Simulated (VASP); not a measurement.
# A VASP study of MnGa4 (PBEsol + D3(BJ)): structure first, properties next

What structure does MnGa4 take at this level, and what are its properties? The steps: magnetic order: ferromagnetic, magnetic order: antiferromagnetic, q = (0, 0, 1/2), magnetic order: antiferromagnetic, q = (1/2, 1/2, 1/2), the orders side by side, first try, full relaxation (PBEsol + D3(BJ)), second relaxation, density, ELF and potential (PBEsol + D3(BJ)), bands along the symmetry lines (PBEsol + D3(BJ)), density of states (PBEsol + D3(BJ)), zone-centre phonons (PBEsol + D3(BJ)) and field gradients at the nuclei (PBEsol + D3(BJ)). The start is a computed cell from the Materials Project.

Calculated with VASP 6.6.1; PBEsol with D3(BJ), spin-polarised from a ferromagnetic start (one magnetic atom a cell); plane waves and PAW (Mn_pv, Ga_d), in the first sound run; inputs show where later runs differ.

**Measured values to reproduce.**

“Antiferromagnetic ground state in the MnGa4 intermetallic compound” (2018, arxiv:1802.03256) reports for MnGa4, cubic PtHg4 type, by neutron powder diffraction (annealed stoichiometric polycrystalline sample, 1.5 K): moment of Mn (ordered moment per Mn) 0.8 ± 0.03 μB.

## 1. The structure

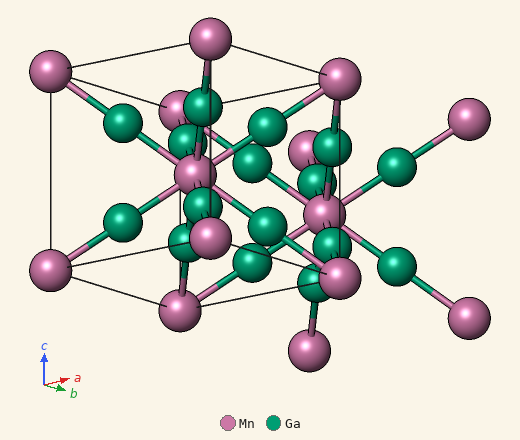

Start, viewed from a free direction; manganese pink, gallium teal. 1×2×1 cells are drawn. This picture shows the conventional cell, with its axes. Some periodic images of atoms are drawn too.

Coordinates:

```
Mn Ga
1.0
    -2.77186    2.77186    2.77186
     2.77186   -2.77186    2.77186
     2.77186    2.77186   -2.77186
Mn Ga
1 4
Cartesian
  0.0000 0.0000 0.0000
  1.3859 1.3859 -1.3859
  1.3859 -1.3859 1.3859
  -1.3859 1.3859 1.3859
  1.3859 1.3859 1.3859
```

## 2. Magnetic order: ferromagnetic

The properties of a magnet depend on its order, so a few collinear patterns are compared first on the cell as listed, beginning with all moments parallel. PBEsol restores the gradient expansion of exchange and is tuned for the cells of solids. A dispersion term adds the long-range attraction that semilocal functionals lack. D3 with Becke-Johnson damping keeps a finite attraction at short range.

The input, INCAR:

```
SYSTEM = MnGa4
PREC = Accurate
ENCUT = 400
EDIFF = 1E-06
NELM = 100
ISMEAR = 1
SIGMA = 0.2
LREAL = .FALSE.
ALGO = Normal
GGA = PS
IVDW = 12
NBANDS = 45
ISPIN = 2
MAGMOM = 4 0 0 0 0
LASPH = .TRUE.
LMAXMIX = 4
LORBIT = 11
LWAVE = .FALSE.
LCHARG = .FALSE.
KPAR = 8
ISIF = 2
```

The input, POSCAR:

```
MnGa4
1.0
   -2.7718643900      2.7718643900      2.7718643900
    2.7718643900     -2.7718643900      2.7718643900
    2.7718643900      2.7718643900     -2.7718643900
Mn Ga
1 4
Direct
    0.0000000000      0.0000000000      0.0000000000
    0.0000000000      0.0000000000      0.5000000000
    0.0000000000      0.5000000000      0.0000000000
    0.5000000000      0.0000000000      0.0000000000
    0.5000000000      0.5000000000      0.5000000000
```

The input, KPOINTS:

```
Automatic mesh
0
Gamma
6 6 6
0 0 0
```

The projector-augmented-wave data sets are Mn_pv and Ga_d (PBE family, release 64).

Launch:

```
> mpirun -np 8 vasp_std
```

What it wrote:

```text
[banner, memory and clock lines left out]
running    8 mpi-ranks, on    1 nodes
 distrk:  each k-point on    1 cores,    8 groups
 distr:  one band on    1 cores,    1 groups

 POSCAR found type information on POSCAR MnGa
 POSCAR found :  2 types and       5 ions
|                                                                             |
|           W    W    AA    RRRRR   N    N  II  N    N   GGGG   !!!           |
|           W    W   A  A   R    R  NN   N  II  NN   N  G    G  !!!           |
|           W    W  A    A  R    R  N N  N  II  N N  N  G       !!!           |
|           W WW W  AAAAAA  RRRRR   N  N N  II  N  N N  G  GGG   !            |
|           WW  WW  A    A  R   R   N   NN  II  N   NN  G    G                |
|           W    W  A    A  R    R  N    N  II  N    N   GGGG   !!!           |
|                                                                             |
|     For optimal performance we recommend to set                             |
|       NCORE = 2 up to number-of-cores-per-socket                            |
|     NCORE specifies how many cores store one orbital (NPAR=cpu/NCORE).      |
|     This setting can greatly improve the performance of VASP for DFT.       |
|     The default, NCORE=1 might be grossly inefficient on modern             |
|     multi-core architectures or massively parallel machines. Do your        |
|     Unfortunately you need to use the default for GW and RPA                |
|     calculations (for HF NCORE is supported but not extensively tested      |
|     yet).                                                                   |
|                                                                             |

|                                                                             |
|               ----> ADVICE to this user running VASP <----                  |
|                                                                             |
|     You enforced a specific xc type in the INCAR file but a different       |
|     [... a line on the potential file left out ...]
|     I HOPE YOU KNOW WHAT YOU ARE DOING!                                     |
|                                                                             |

 LDA part: xc-table for (Slater+PW92), standard interpolation
 POSCAR, INCAR and KPOINTS ok, starting setup
 FFT: planning ... GRIDC
 FFT: planning ... GRID_SOFT
 FFT: planning ... GRID
 WAVECAR not read
 entering main loop
       N       E                     dE             d eps       ncg     rms          rms(c)
DAV:   1     0.534809316553E+03    0.53481E+03   -0.26311E+04  3221   0.229E+03
DAV:   2     0.525993845904E+02   -0.48221E+03   -0.45606E+03  2920   0.554E+02
DAV:   3    -0.214873680263E+02   -0.74087E+02   -0.72136E+02  3199   0.168E+02
DAV:   4    -0.243206066168E+02   -0.28332E+01   -0.28187E+01  3487   0.372E+01
DAV:   5    -0.243860991716E+02   -0.65493E-01   -0.65473E-01  3759   0.534E+00    0.200E+01
DAV:   6    -0.282245295014E+02   -0.38384E+01   -0.11213E+01  3109   0.272E+01    0.225E+01
DAV:   7    -0.243289028105E+02    0.38956E+01   -0.86137E+00  3134   0.261E+01    0.687E+00
DAV:   8    -0.240939354729E+02    0.23497E+00   -0.10478E+00  3011   0.621E+00    0.321E+00
DAV:   9    -0.240725909562E+02    0.21345E-01   -0.10224E-01  3382   0.180E+00    0.887E-01
DAV:  10    -0.240617158365E+02    0.10875E-01   -0.34008E-02  3333   0.124E+00    0.497E-01
DAV:  11    -0.240625509915E+02   -0.83516E-03   -0.55596E-03  3135   0.586E-01    0.189E-01
DAV:  12    -0.240625444833E+02    0.65082E-05   -0.35067E-04  3649   0.112E-01    0.668E-02
DAV:  13    -0.240625557834E+02   -0.11300E-04   -0.57692E-05  3524   0.494E-02    0.157E-02
DAV:  14    -0.240625564749E+02   -0.69151E-06   -0.73732E-06  3041   0.192E-02
   1 F= -.25601865E+02 E0= -.25604618E+02  d E =0.825897E-02  mag=     0.4562
```

Run time: 17 s. Hardware: 8 MPI ranks of AMD EPYC 7R43, shared host; peak memory 1.9 GiB.

The logs omit lines about the potential files and the build; timing stands in the text.

OUTCAR, selected parts (step 2):

```text
ion  position               nearest neighbor table
   1  0.000  0.000  0.000-   2 2.40   3 2.40   4 2.40   5 2.40   2 2.40   3 2.40   4 2.40   5 2.40

  LATTYP: Found a body centered cubic cell.
 ALAT       =     5.5437287800

 Subroutine GETGRP returns: Found 48 space group operations
 (whereof 48 operations were pure point group operations)

The static configuration has the point symmetry O_h .

 Found     16 irreducible k-points:

   k-points           NKPTS =     16   k-points in BZ     NKDIM =     16   number of bands    NBANDS=     45

   dimension x,y,z NGX =    32 NGY =   32 NGZ =   32
   dimension x,y,z NGXF=    64 NGYF=   64 NGZF=   64

   ENCUT  =  400.0 eV  29.40 Ry    5.42 a.u.   7.83  7.83  7.83*2*pi/ulx,y,z

   NELECT =      65.0000    total number of electrons

 k-points in reciprocal lattice and weights: Automatic mesh
   0.00000000  0.00000000  0.00000000       0.005
   0.16666667  0.00000000  0.00000000       0.056
   0.33333333  0.00000000  0.00000000       0.056
   0.50000000  0.00000000  0.00000000       0.028
   0.16666667  0.16666667  0.00000000       0.111
   0.33333333  0.16666667  0.00000000       0.222
   0.33333333  0.33333333  0.00000000       0.037
   0.16666667  0.16666667  0.16666667       0.037
   0.33333333  0.16666667  0.16666667       0.056
[...]
0.50000000  0.50000000  0.33333333       0.056
   0.50000000  0.50000000  0.50000000       0.005

 average (electrostatic) potential at core
       1 -68.3206       2 -64.1263       3 -64.1263       4 -64.1263       5 -64.1263

 E-fermi :   6.1732

 spin component 1
 k-point     1 :       0.0000    0.0000    0.0000
  band No.  band energies     occupation
    ...
     31       4.7139      1.00000
     32       4.7139      1.00000
     33       5.0125      1.00000
     34       5.0125      1.00000
     35       5.0125      1.00000
     36       7.5175     -0.00000
     37       7.5175     -0.00000
     38       7.5175     -0.00000
     39       9.7425     -0.00000
     40      10.4005      0.00000
    ...

 k-point     2 :       0.1667    0.0000    0.0000
  band No.  band energies     occupation
    ...
     31       4.2297      1.00000
     32       4.4070      1.00000
     33       5.4928      1.00001
     34       5.6868      1.00156
     35       5.7457      1.00500
     36       7.7975     -0.00000
     37       8.0154     -0.00000
     38       8.1792     -0.00000
     39      10.6208      0.00000
     40      10.9402      0.00000
    ...

 k-point     3 :       0.3333    0.0000    0.0000
  band No.  band energies     occupation
    ...
     28       2.9288      1.00000
     29       3.8967      1.00000
     30       4.0962      1.00000
     31       4.1866      1.00000
     32       4.3245      1.00000
     33       6.2842      0.10127
     34       6.3925     -0.03245
     35       6.4076     -0.03500
     36       8.4098     -0.00000
     37       9.1569     -0.00000
    ...

 k-point     4 :       0.5000    0.0000    0.0000
  band No.  band energies     occupation
    ...
     28       2.6660      1.00000
     29       3.7507      1.00000
     30       4.0382      1.00000
     31       4.2372      1.00000
     32       4.3202      1.00000
     33       6.4642     -0.02961
     34       6.5597     -0.00988
     35       7.2227     -0.00000
     36       8.6545     -0.00000
     37       8.8228     -0.00000
    ...

 k-point     5 :       0.1667    0.1667    0.0000
  band No.  band energies     occupation
    ...
     29       3.8381      1.00000
     30       4.1544      1.00000
     31       4.1582      1.00000
     32       4.5237      1.00000
     33       5.8443      1.02103
     34       6.3854     -0.03036
     35       6.5086     -0.01956
     36       8.0824     -0.00000
     37       8.7317     -0.00000
     38       9.0232     -0.00000
    ...

 k-point     6 :       0.3333    0.1667    0.0000
  band No.  band energies     occupation
    ...
     28       3.3346      1.00000
     29       3.9138      1.00000
     30       4.0678      1.00000
     31       4.1656      1.00000
     32       4.4180      1.00000
     33       6.3751     -0.02610
     34       6.8234     -0.00002
     35       7.1586     -0.00000
     36       8.0329     -0.00000
     37       9.4611     -0.00000
    ...

 Edisp (eV)   -1.53931

  Total      -2.86633    -2.86633    -2.86633    -0.00000    -0.00000     0.00000
  in kB     -53.90903   -53.90903   -53.90903    -0.00000    -0.00000     0.00000
  external pressure =      -53.91 kB  Pullay stress =        0.00 kB

  energy-cutoff  :      400.00
  volume of cell :       85.19
      direct lattice vectors                 reciprocal lattice vectors
    -2.771864390  2.771864390  2.771864390     0.000000000  0.180384005  0.180384005
     2.771864390 -2.771864390  2.771864390     0.180384005  0.000000000  0.180384005
     2.771864390  2.771864390 -2.771864390     0.180384005  0.180384005  0.000000000

 POSITION                                       TOTAL-FORCE (eV/Angst)
 -----------------------------------------------------------------------------------
      0.00000      0.00000      0.00000         0.000000      0.000000      0.000000
      1.38593      1.38593     -1.38593         0.000000     -0.000000     -0.000000
      1.38593     -1.38593      1.38593         0.000000     -0.000000      0.000000
     -1.38593      1.38593      1.38593        -0.000000      0.000000     -0.000000
      1.38593      1.38593      1.38593         0.000000     -0.000000      0.000000
 -----------------------------------------------------------------------------------
    total drift:                               -0.000000     -0.000000      0.000000

  FREE ENERGIE OF THE ION-ELECTRON SYSTEM (eV)
  ---------------------------------------------------
  free  energy   TOTEN  =       -25.6018645769 eV

  energy  without entropy=      -25.6101235500  energy(sigma->0) =      -25.60461757

 total charge
# of ion       s       p       d       tot
------------------------------------------
    1        0.337   6.363   5.327  12.027
    2        0.951   0.760   9.973  11.684
    3        0.951   0.760   9.973  11.684
    4        0.951   0.760   9.973  11.684
    5        0.951   0.760   9.973  11.684
--------------------------------------------------
tot          4.141   9.403  45.219  58.763

 magnetization (x)
# of ion       s       p       d       tot
------------------------------------------
    1        0.001   0.000   0.562   0.564
    2       -0.007  -0.014  -0.002  -0.022
    3       -0.007  -0.014  -0.002  -0.022
    4       -0.007  -0.014  -0.002  -0.022
    5       -0.007  -0.014  -0.002  -0.022
--------------------------------------------------
tot         -0.025  -0.056   0.556   0.475

[... 6 further parts left out ...]
```

The k-mesh is coarse for a metal. The PAW data sets were made with PBE, which is usual practice but a small mismatch for other functionals. At this level the cell is under a tension of 5.4 GPa, so at these settings it is away from equilibrium. Dispersion corrections of this kind ignore metallic screening and tend to overbind metals.

Numbers from this step:

```
SCF cycles                                        : 14
electrons                                         : 65
bands                                             : 45
irreducible k-points                              : 16
symmetry operations                               : 48
free energy (TOTEN)                               : -25.60 eV
energy at zero smearing                           : -25.60 eV
Fermi energy                                      : 6.173 eV
pressure                                          : -5.391 GPa
moment of the cell, from the last line of the log : 0.4562 μB
metallic                                          : yes
```

Spin moment in the PAW sphere by atom:

```csv
atom,spin moment in the PAW sphere (μB)
Mn1,0.564
Ga2,-0.022
Ga3,-0.022
Ga4,-0.022
Ga5,-0.022
```

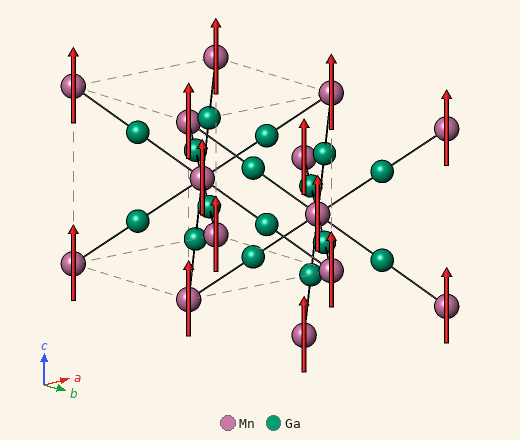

Spin moment in the PAW sphere as arrows, the longest 0.564 μB. Up and down stand for the sign. Arrows give size and sign along the axis of quantisation, drawn up and down the page. 1×2×1 conventional cells are drawn. Some periodic images of atoms are drawn too.

The run ends ferromagnetic with a largest moment of 0.56 μB, and the mesh shows no gap.

(Part 1 of 7 ends here.)

[Lines on the potential files, build, host, timing and source positions are cut from VASP's logs without a mark.]

[Logs are printed without paths, hosts, clocks, repeated set-up lines and the standing remarks that a program may print on its own settings, such as how far it seeks lower states.]

[Hosts, paths, dates, database ids (printed as entryN), source tags and the programs' standing remarks are cut or masked in the printed files.]

[A measured line is paired with the nearest computed mode of its activity, which favours agreement.]

[In band tables of VASP the shares of atoms and orbitals are scaled to a sum of 1 inside the atoms' spheres.]
